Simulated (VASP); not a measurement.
# NMR shielding calculation of SnO (part 1 of 2)

SnO (4 atoms in the cell), computed with Kohn-Sham DFT of a periodic cell, PBEsol with rVV10, VASP PAW PBE potentials, recommended, no spin polarisation (VASP 6.6.1).

The structure derives from a Materials Project entry.

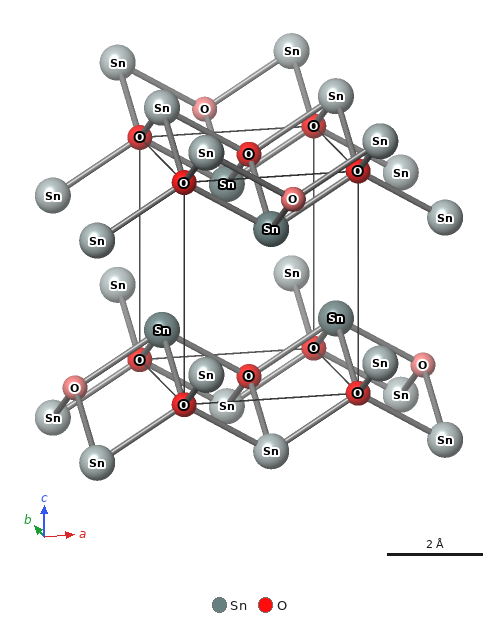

Figure 1. The structure as given in the input (ball-and-stick view of the cell of the calculation, seen slightly off an axis; neighbours outside the cell are drawn fainter). Near neighbours in the crystal (not all of them lie inside the picture): Sn has 4 O at 2.23 Å; O has 4 Sn at 2.23 Å.

**INCAR**
```
SYSTEM = SnO
  ALGO = Normal
  BPARAM = 20.0
  CPARAM = 0.0093
  DQ = 0.001
  EDIFF = 1E-8
  ENCUT = 520
  GGA = PS
  ICHIBARE = 1
  ISIF = 2
  ISMEAR = -5
  IVDW_NL = 2
  LASPH = .True.
  LCHARG = .False.
  LCHIMAG = .True.
  LNMR_SYM_RED = .True.
  LREAL = .False.
  LUSE_VDW = .True.
  LWAVE = .False.
  NELM = 100
  PREC = Accurate
  SIGMA = 0.05
```

**KPOINTS**
```
k-points
0
Gamma
  6 6 5
  0 0 0
```

**POSCAR**
```
SnO
1.0
    3.8136952200      0.0000000000      0.0000000000
    0.0000000000      3.8136952200      0.0000000000
    0.0000000000      0.0000000000      4.8869133000
Sn O
2 2
Direct
    0.5000000000      0.0000000000      0.7646261400
    0.0000000000      0.5000000000      0.2353738600
    0.0000000000      0.0000000000      0.0000000000
    0.5000000000      0.5000000000      0.0000000000
```

Launch command:
```bash
cat potpaw_PBE.64/Sn_d/POTCAR potpaw_PBE.64/O/POTCAR > POTCAR
mpirun -np 1 vasp_std > vasp.out
```

**OSZICAR**
```
N       E                     dE             d eps       ncg     rms          rms(c)
DAV:   1     0.393952262458E+03    0.39395E+03   -0.20870E+04  1480   0.254E+03
DAV:   2     0.267833435350E+02   -0.36717E+03   -0.36137E+03  1560   0.568E+02
DAV:   3    -0.250803872993E+02   -0.51864E+02   -0.51527E+02  1744   0.191E+02
DAV:   4    -0.268813701249E+02   -0.18010E+01   -0.17994E+01  1656   0.405E+01
DAV:   5    -0.269368452452E+02   -0.55475E-01   -0.55465E-01  1888   0.696E+00    0.108E+01
DAV:   6    -0.237657120184E+02    0.31711E+01   -0.21707E+01  2456   0.502E+01    0.459E+00
DAV:   7    -0.237368057827E+02    0.28906E-01   -0.20002E+00  1600   0.923E+00    0.250E+00
DAV:   8    -0.237287892210E+02    0.80166E-02   -0.61500E-01  2200   0.553E+00    0.109E+00
DAV:   9    -0.237012762146E+02    0.27513E-01   -0.18977E-01  2184   0.434E+00    0.239E-01
DAV:  10    -0.237033507945E+02   -0.20746E-02   -0.19498E-02  2064   0.133E+00    0.200E-01
[... 287 further cycles ...]
RMM:   3    -0.116944499184E+03   -0.95694E+00   -0.24783E+00  2532   0.863E+00
RMM:   4    -0.117019388958E+03   -0.74890E-01   -0.23934E-01  2559   0.233E+00
RMM:   5    -0.117025411734E+03   -0.60228E-02   -0.16918E-02  2485   0.581E-01
RMM:   6    -0.117026008160E+03   -0.59643E-03   -0.18946E-03  2570   0.173E-01
RMM:   7    -0.117026066710E+03   -0.58549E-04   -0.18383E-04  2514   0.474E-02
RMM:   8    -0.117026074384E+03   -0.76742E-05   -0.28925E-05  2570   0.148E-02
RMM:   9    -0.117026075292E+03   -0.90789E-06   -0.27518E-06  2455   0.443E-03
RMM:  10    -0.117026075423E+03   -0.13145E-06   -0.50389E-07  2235   0.147E-03
RMM:  11    -0.117026075439E+03   -0.16065E-07   -0.52045E-08  1416   0.504E-04
RMM:  12    -0.117026075442E+03   -0.24050E-08   -0.89050E-09   845   0.257E-04
       N       E                     dE             d eps       ncg     rms
RLQ:   1    -0.737770721597E+01   -0.73777E+01   -0.39096E+02  1699   0.229E+02
RLQ:   2    -0.757411082374E+01   -0.19640E+00   -0.50782E-01  2300   0.361E+00
RLQ:   3    -0.758821626970E+01   -0.14105E-01   -0.36799E-02  2136   0.676E-01
RLQ:   4    -0.758948574008E+01   -0.12695E-02   -0.21549E-03  2331   0.189E-01
RLQ:   5    -0.758957183159E+01   -0.86092E-04   -0.23735E-04  2333   0.433E-02
RLQ:   6    -0.758958029525E+01   -0.84637E-05   -0.19980E-05  2272   0.123E-02
RLQ:   7    -0.758958124109E+01   -0.94584E-06   -0.29264E-06  2129   0.382E-03
RLQ:   8    -0.758958134535E+01   -0.10426E-06   -0.24692E-07  1663   0.113E-03
RLQ:   9    -0.758958135522E+01   -0.98685E-08   -0.28274E-08   864   0.403E-04
```

**Parts of OUTCAR**
```
SYSTEM = SnO
   BPARAM = 20.0
   EDIFF = 1E-8
   ENCUT = 520
   GGA = PS
   ISIF = 2
   ISMEAR = -5
   IVDW_NL = 2
   LASPH = .True.
   LREAL = .False.
   NELM = 100
   PREC = Accurate

 ion  position               nearest neighbor table
   1  0.500  0.000  0.765-   3 2.23   4 2.23   4 2.23   3 2.23   2 3.54   2 3.54   2 3.54   2 3.54
                             2 3.74   2 3.74   2 3.74   2 3.74
   2  0.000  0.500  0.235-   3 2.23   4 2.23   3 2.23   4 2.23   1 3.54   1 3.54   1 3.54   1 3.54
                             1 3.74   1 3.74   1 3.74   1 3.74
   3  0.000  0.000  0.000-   1 2.23   2 2.23   2 2.23   1 2.23
   4  0.500  0.500  0.000-   1 2.23   2 2.23   1 2.23   2 2.23

  LATTYP: Found a simple tetragonal cell.
 ALAT       =     3.8136952200
 C/A-ratio  =     1.2814116016

  Lattice vectors:

 A1 = (   3.8136952200,   0.0000000000,   0.0000000000)
 A2 = (   0.0000000000,   3.8136952200,   0.0000000000)
 A3 = (   0.0000000000,   0.0000000000,   4.8869133000)

Analysis of symmetry for initial positions (statically):
=====================================================================
 Subroutine PRICEL returns:
 Original cell was already a primitive cell.

 Routine SETGRP: Setting up the symmetry group for a
 simple tetragonal supercell.

 Subroutine GETGRP returns: Found 16 space group operations
 (whereof  8 operations were pure point group operations)
 out of a pool of 16 trial point group operations.

The static configuration has the point symmetry D_2d.
 The point group associated with its full space group is D_4h.

Analysis of symmetry for dynamics (positions and initial velocities):
=====================================================================
 Subroutine PRICEL returns:
 Original cell was already a primitive cell.

 Routine SETGRP: Setting up the symmetry group for a
 simple tetragonal supercell.

 Subroutine GETGRP returns: Found 16 space group operations
 (whereof  8 operations were pure point group operations)
 out of a pool of 16 trial point group operations.

The dynamic configuration has the point symmetry D_2d.
 The point group associated with its full space group is D_4h.

 Subroutine INISYM returns: Found 16 space group operations
 (whereof  8 operations are pure point group operations),
 and found     1 'primitive' translations

----------------------------------------------------------------------------------------

                                     Primitive cell

  volume of cell :      71.0766

  direct lattice vectors                    reciprocal lattice vectors
     3.813695220  0.000000000  0.000000000     0.262212878  0.000000000  0.000000000
     0.000000000  3.813695220  0.000000000     0.000000000  0.262212878  0.000000000
     0.000000000  0.000000000  4.886913300     0.000000000  0.000000000  0.204628144

  length of vectors
     3.813695220  3.813695220  4.886913300     0.262212878  0.262212878  0.204628144

  position of ions in fractional coordinates (direct lattice)
     0.500000000  0.000000000  0.764626140
     0.000000000  0.500000000  0.235373860
     0.000000000  0.000000000  0.000000000
     0.500000000  0.500000000  0.000000000

  ion indices of the primitive-cell ions
   primitive index   ion index
                 1           1
                 2           2
                 3           3
                 4           4

----------------------------------------------------------------------------------------

 KPOINTS: k-points

Automatic generation of k-mesh.
 Grid dimensions read from file:
 generate k-points for:    6    6    5

 Generating k-lattice:

  Cartesian coordinates                     Fractional coordinates (reciprocal lattice)
     0.043702146  0.000000000  0.000000000     0.166666667  0.000000000  0.000000000
     0.000000000  0.043702146  0.000000000     0.000000000  0.166666667  0.000000000
     0.000000000  0.000000000  0.040925629     0.000000000  0.000000000  0.200000000

  Length of vectors
     0.043702146  0.043702146  0.040925629

  Shift w.r.t. Gamma in fractional coordinates (k-lattice)
     0.000000000  0.000000000  0.000000000

 TETIRR: Found    273 inequivalent tetrahedra from     1080

 Subroutine IBZKPT returns following result:
 ===========================================

 Found     30 irreducible k-points:

 Following reciprocal coordinates:
            Coordinates               Weight
  0.000000  0.000000  0.000000      1.000000
  0.166667  0.000000  0.000000      4.000000
  0.333333  0.000000  0.000000      4.000000
  0.500000  0.000000  0.000000      2.000000
  0.166667  0.166667  0.000000      4.000000
  0.333333  0.166667  0.000000      8.000000
  0.500000  0.166667  0.000000      4.000000
  0.333333  0.333333  0.000000      4.000000
  0.500000  0.333333  0.000000      4.000000
  0.500000  0.500000  0.000000      1.000000
  0.000000  0.000000  0.200000      2.000000
  0.166667  0.000000  0.200000      8.000000
  0.333333  0.000000  0.200000      8.000000
  0.500000  0.000000  0.200000      4.000000
  0.166667  0.166667  0.200000      8.000000
  0.333333  0.166667  0.200000     16.000000
  0.500000  0.166667  0.200000      8.000000
  0.333333  0.333333  0.200000      8.000000
  0.500000  0.333333  0.200000      8.000000
  0.500000  0.500000  0.200000      2.000000
  0.000000  0.000000  0.400000      2.000000
  0.166667  0.000000  0.400000      8.000000
  0.333333  0.000000  0.400000      8.000000
  0.500000  0.000000  0.400000      4.000000
 [... further k-points ...]
   k-points           NKPTS =     30   k-points in BZ     NKDIM =     30   number of bands    NBANDS=     24
   number of dos      NEDOS =    301   number of ions     NIONS =      4
   total plane-waves  NPLWV =  28224
   dimension x,y,z NGX =    28 NGY =   28 NGZ =   36
   dimension x,y,z NGXF=    56 NGYF=   56 NGZF=   72
   ions per type =               2   2
   NGX,Y,Z   is equivalent  to a cutoff of  12.21, 12.21, 12.25 a.u.
   NGXF,Y,Z  is equivalent  to a cutoff of  24.41, 24.41, 24.49 a.u.
 SYSTEM =  SnO
   PREC   = accura    normal or accurate (medium, high low for compatibility)
   ISTART =      0    job   : 0-new  1-cont  2-samecut
   ICHARG =      2    charge: 1-file 2-atom 10-const
   ISPIN  =      1    spin polarized calculation?
   LNONCOLLINEAR =      F non collinear calculations
   LSORBIT =      F    spin-orbit coupling
   LASPH  =      T    aspherical Exc in radial PAW
   ENCUT  =  520.0 eV  38.22 Ry    6.18 a.u.   7.09  7.09  9.09*2*pi/ulx,y,z
   NELM   =    100;   NELMIN=  2; NELMDL= -5     # of ELM steps
   EDIFF  = 0.1E-07   stopping-criterion for ELM
   LREAL  =      F    real-space projection
   EDIFFG = 0.1E-06   stopping-criterion for IOM
   NSW    =      0    number of steps for IOM
   IBRION =     -1    ionic relax: 0-MD 1-quasi-New 2-CG
   NFREE  =      0    steps in history (QN), initial steepest desc. (CG)
   ISIF   =      2    stress and relaxation
   ISYM   =      2    0-nonsym 1-usesym 2-fastsym
   POTIM  = 0.5000    time-step for ionic-motion
   TEBEG  =    0.0;   TEEND  =   0.0 temperature during run
   PSTRESS=    0.0 pullay stress
   NELECT =      40.0000    total number of electrons
   NUPDOWN=      -1.0000    fix difference up-down
   EMIN   =  10.00;   EMAX   =-10.00  energy-range for DOS
   EFERMI =   0.00;   METHOD = LEGACY
   ISMEAR =    -5;   SIGMA  =   0.05  broadening in eV -4-tet -1-fermi 0-gaus
   EFERMI_NEDOS =   21; number of points for ismear=-14 and -15
   IALGO  =     38    algorithm
   IMIX   =      4    mixing-type and parameters
     AMIX     =   0.40;   BMIX     =  1.00
     AMIX_MAG =   1.60;   BMIX_MAG =  1.00
  volume/ion in A,a.u.               =      17.77       119.91
  Fermi-wavevector in a.u.,A,eV,Ry     =   1.351614  2.554180 24.855939  1.826860
  Thomas-Fermi vector in A             =   2.479021
   LORBIT       =      0    0 simple, 1 ext, 2 COOP (PROOUT), +10 PAW based schemes
   GGA     = PS    functional components
   LHFCALC =     F    Hartree Fock is set to
   AEXX    =    0.0000 exact exchange contribution
   IVDW_NL    =     2    kernel type
   BPARAM     =20.0000
   IVDW    =     0    specifies the selected vdW correction
   LEPSILON=     F    determine dielectric tensor
   LRPA    =     F    only Hartree local field effects (RPA)
 non-spin polarized calculation
 Fermi weights with tetrahedron method with Bloechl corrections
  energy-cutoff  :      520.00
  volume of cell :       71.08
 maximum number of plane-waves:      1932
   NGX = 15   NGY = 15   NGZ = 19

 number of electron      39.9999978 magnetization

 Free energy of the ion-electron system (eV)
  ---------------------------------------------------
  ext. energy  EPLUGINS =         0.00000000
  ---------------------------------------------------
  free energy    TOTEN  =       -23.70242831 eV

  energy without entropy =      -23.70242831  energy(sigma->0) =      -23.70242831

 E-fermi :   6.8209     XC(G=0): -10.4280     alpha+bet :-12.2771

 val. band max:        6.8089149946   @ k =   0.0000   0.0000   0.0000
 cond. band min:       6.9321038242   @ k =   0.5000   0.5000   0.0000
 fundamental gap:      0.1231888296
 Fermi energy:         6.8208884668
```
